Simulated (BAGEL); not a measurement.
# B3LYP/def2-SVPD (density fitting with cc-pvqz-jkfit) run of C3H5N (propanenitrile)

What is the energy change on altering one bond length of C3H5N (propanenitrile) at B3LYP/def2-SVPD (density fitting with cc-pvqz-jkfit)? 

Program for the calculation: BAGEL 1.2.2.

**The experiment to reproduce.**

NIST CCCBDB quotes, for the gas: dipole moment 4.02 D.

The runs below are set against these values where they give the same quantity.

## 1. The molecule

The species is C3H5N (9 atoms), meant as a singlet with charge 0. As SMILES, `CCC#N`. The shape is that of a PBE0-D4/def2-TZVP optimisation.

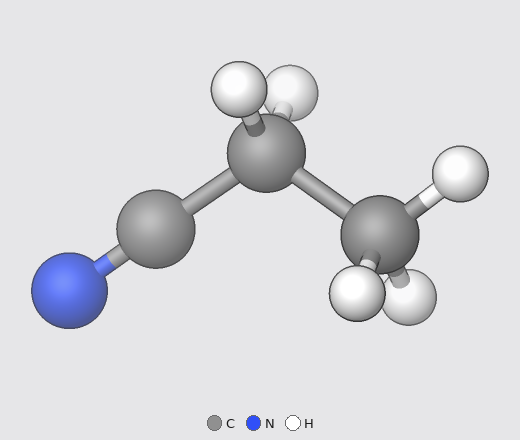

The structure, seen from a chosen angle (carbon grey, nitrogen blue, hydrogen white).

## 2. The energy at B3LYP/def2-SVPD (density fitting with cc-pvqz-jkfit)

File dft.json:

```json
{ "bagel": [

{
  "title": "molecule",
  "basis": "def2-svpd.json",
  "df_basis": "cc-pvqz-jkfit",
  "angstrom": "true",
  "geometry": [
    { "atom": "C", "xyz": [      -0.406530,       0.827960,      -0.438170 ] },
    { "atom": "C", "xyz": [      -0.117130,      -0.318420,       0.526230 ] },
    { "atom": "C", "xyz": [       0.980750,      -1.159530,       0.075140 ] },
    { "atom": "N", "xyz": [       1.850440,      -1.812720,      -0.296990 ] },
    { "atom": "H", "xyz": [      -0.677880,       0.448780,      -1.424000 ] },
    { "atom": "H", "xyz": [      -1.233850,       1.430130,      -0.060230 ] },
    { "atom": "H", "xyz": [       0.466080,       1.472300,      -0.550620 ] },
    { "atom": "H", "xyz": [      -0.999220,      -0.953050,       0.650040 ] },
    { "atom": "H", "xyz": [       0.137320,       0.064530,       1.518590 ] }
  ]
},

{ "title": "ks", "xc_func": "b3lyp" },

{ "title": "print", "file": "orbitals.molden", "orbitals": "true" }

]}
```

The basis set def2-SVPD is read from a file made from the Basis Set Exchange's data (not shown).

Run with:

```console
BAGEL_NUM_THREADS=1 BAGEL dft.json > dft.out
```

Log:

```text
* using 1 threads per process

  ===============================================================
  ===============================================================

  *** Geometry ***

  { "atom" : "C", "xyz" : [     -0.768230,      1.564618,     -0.828021 ] },
  { "atom" : "C", "xyz" : [     -0.221344,     -0.601727,      0.994431 ] },
  { "atom" : "C", "xyz" : [      1.853349,     -2.191194,      0.141994 ] },
  { "atom" : "N", "xyz" : [      3.496825,     -3.425544,     -0.561230 ] },
  { "atom" : "H", "xyz" : [     -1.281008,      0.848071,     -2.690970 ] },
  { "atom" : "H", "xyz" : [     -2.331639,      2.702554,     -0.113818 ] },
  { "atom" : "H", "xyz" : [      0.880764,      2.782244,     -1.040521 ] },
  { "atom" : "H", "xyz" : [     -1.888252,     -1.801003,      1.228398 ] },
  { "atom" : "H", "xyz" : [      0.259497,      0.121944,      2.869719 ] },

  Number of auxiliary basis functions:      679

  Since a DF basis is specified, we compute 2- and 3-index integrals:
    o Being stored without compression. Storage requirement is 0.078 GB

  Number of basis functions:      120
  Number of electrons      :       30

    * METHOD: MOLECULE                             0.44

  *** Kohn-Sham DFT ***

    * Removing 16747 points whose weight is below 1.00e-10
    * Grid points: 117407

  === Nuclear Repulsion ===
   103.3563791315

       - DIIS with orbital gradients will be used.

  === KS iteration (b3lyp / def2-svpd.json) ===
      0       -135.68068335          0.11608656           0.43
      1       -112.11974091          0.15955389           0.41
      2       -127.77639902          0.16185574           0.41
      3       -154.79913341          0.12261374           0.42
      4       -166.09916991          0.09978119           0.41
      5       -171.24083526          0.03577241           0.42
      6       -171.73759102          0.01959385           0.41
      7       -171.67123834          0.02127298           0.41
      8       -171.94536806          0.00293984           0.41
      9       -171.94929528          0.00116727           0.41
     10       -171.95000750          0.00015839           0.41
     11       -171.95002277          0.00002707           0.41
     12       -171.95002312          0.00000726           0.42
     13       -171.95002314          0.00000444           0.42
     14       -171.95002315          0.00000034           0.41
     15       -171.95002315          0.00000039           0.41
     16       -171.95002315          0.00000002           0.41
     17       -171.95002315          0.00000001           0.41
    * SCF iteration converged.

    * Permanent dipole moment:
           (    1.209905,    -0.974156,    -0.441453) a.u.

    * METHOD: KS                                   8.09

    * METHOD: PRINT                                0.02

  ===============================================================
```

Run time: 9 s. Hardware: 1 thread of Arm Neoverse V2, shared host; peak memory 0.65 GiB.

## 3. The distorted shape

File calc.json:

```json
{ "bagel" : [

{
  "title" : "molecule",
  "basis" : "def2-svpd.json",
  "df_basis" : "cc-pvqz-jkfit",
  "angstrom" : "true",
  "geometry" : [
    { "atom" : "C", "xyz" : [   -0.449931,    0.999881,   -0.582800 ] },
    { "atom" : "C", "xyz" : [   -0.117130,   -0.318420,    0.526230 ] },
    { "atom" : "C", "xyz" : [    0.980750,   -1.159530,    0.075140 ] },
    { "atom" : "N", "xyz" : [    1.850440,   -1.812720,   -0.296990 ] },
    { "atom" : "H", "xyz" : [   -0.721281,    0.620701,   -1.568630 ] },
    { "atom" : "H", "xyz" : [   -1.277251,    1.602051,   -0.204860 ] },
    { "atom" : "H", "xyz" : [    0.422679,    1.644221,   -0.695250 ] },
    { "atom" : "H", "xyz" : [   -0.999220,   -0.953050,    0.650040 ] },
    { "atom" : "H", "xyz" : [    0.137320,    0.064530,    1.518590 ] }
  ]
},
{ "title" : "ks", "xc_func" : "b3lyp" },
{ "title" : "print", "file" : "orbitals.molden", "orbitals" : "true" }

]}
```

The basis set def2-SVPD is read from a file made from the Basis Set Exchange's data (not shown).

Run with:

```console
BAGEL_NUM_THREADS=1 BAGEL calc.json > calc.out
```

Log:

```text
* using 1 threads per process

  ===============================================================
  ===============================================================

  *** Geometry ***

  { "atom" : "C", "xyz" : [     -0.850246,      1.889501,     -1.101332 ] },
  { "atom" : "C", "xyz" : [     -0.221344,     -0.601727,      0.994431 ] },
  { "atom" : "C", "xyz" : [      1.853349,     -2.191194,      0.141994 ] },
  { "atom" : "N", "xyz" : [      3.496825,     -3.425544,     -0.561230 ] },
  { "atom" : "H", "xyz" : [     -1.363024,      1.172955,     -2.964281 ] },
  { "atom" : "H", "xyz" : [     -2.413655,      3.027438,     -0.387129 ] },
  { "atom" : "H", "xyz" : [      0.798748,      3.107127,     -1.313832 ] },
  { "atom" : "H", "xyz" : [     -1.888252,     -1.801003,      1.228398 ] },
  { "atom" : "H", "xyz" : [      0.259497,      0.121944,      2.869719 ] },

  Number of auxiliary basis functions:      679

  Since a DF basis is specified, we compute 2- and 3-index integrals:
    o Being stored without compression. Storage requirement is 0.078 GB

  Number of basis functions:      120
  Number of electrons      :       30

    * METHOD: MOLECULE                             0.44

  *** Kohn-Sham DFT ***

    * Removing 16139 points whose weight is below 1.00e-10
    * Grid points: 118015

  === Nuclear Repulsion ===
    99.8222069330

       - DIIS with orbital gradients will be used.

  === KS iteration (b3lyp / def2-svpd.json) ===
      0       -132.77594251          0.11148123           0.44
      1       -105.46615317          0.15069250           0.42
      2       -129.80251457          0.14454789           0.42
      3       -154.09912743          0.11822896           0.42
      4       -168.62270385          0.08046377           0.42
      5       -166.85012435          0.07810816           0.43
      6       -171.74463355          0.01812545           0.43
      7       -171.70279741          0.01900253           0.43
      8       -171.90949313          0.00639723           0.43
      9       -171.93304330          0.00107258           0.43
     10       -171.93364760          0.00033080           0.43
     11       -171.93369548          0.00009514           0.43
     12       -171.93369929          0.00004520           0.43
     13       -171.93370025          0.00000934           0.43
     14       -171.93370030          0.00000196           0.43
     15       -171.93370030          0.00000180           0.43
     16       -171.93370030          0.00000027           0.43
     17       -171.93370030          0.00000014           0.43
     18       -171.93370030          0.00000002           0.43
     19       -171.93370030          0.00000001           0.43
     20       -171.93370030          0.00000000           0.43
    * SCF iteration converged.

    * Permanent dipole moment:
           (    1.222244,    -1.022054,    -0.401506) a.u.

    * METHOD: KS                                   9.64

    * METHOD: PRINT                                0.02

  ===============================================================
```

Wall time 11 s (1 thread of Arm Neoverse V2, shared host); peak memory 0.66 GiB.

## 4. Summary of results

Level: B3LYP/def2-SVPD (density fitting with cc-pvqz-jkfit).

| quantity | value |
| --- | --- |
| first shape: total energy | -171.95002 Eh |
| first shape: dipole moment | 4.10 D |
| first shape: HOMO energy | -9.14 eV |
| first shape: LUMO energy | -0.06 eV |
| first shape: HOMO–LUMO gap | 9.08 eV |
| distorted shape: total energy | -171.93370 Eh |
| distorted shape: dipole moment | 4.18 D |
| distorted shape: HOMO energy | -8.98 eV |
| distorted shape: LUMO energy | -0.09 eV |
| distorted shape: HOMO–LUMO gap | 8.89 eV |
| energy change with the C1–C2 bond stretched from 1.526 to 1.755 Å | 0.444 eV |

In words: With the C1–C2 bond stretched from 1.526 to 1.755 Å the energy rises by 0.44 eV (10.2 kcal/mol). The first shape isn't relaxed at this level, so the change isn't measured from a minimum. Experiment gives 4.02 D for the dipole moment (NIST CCCBDB), so the computed value is 0.08 D (2.1 %) too high.
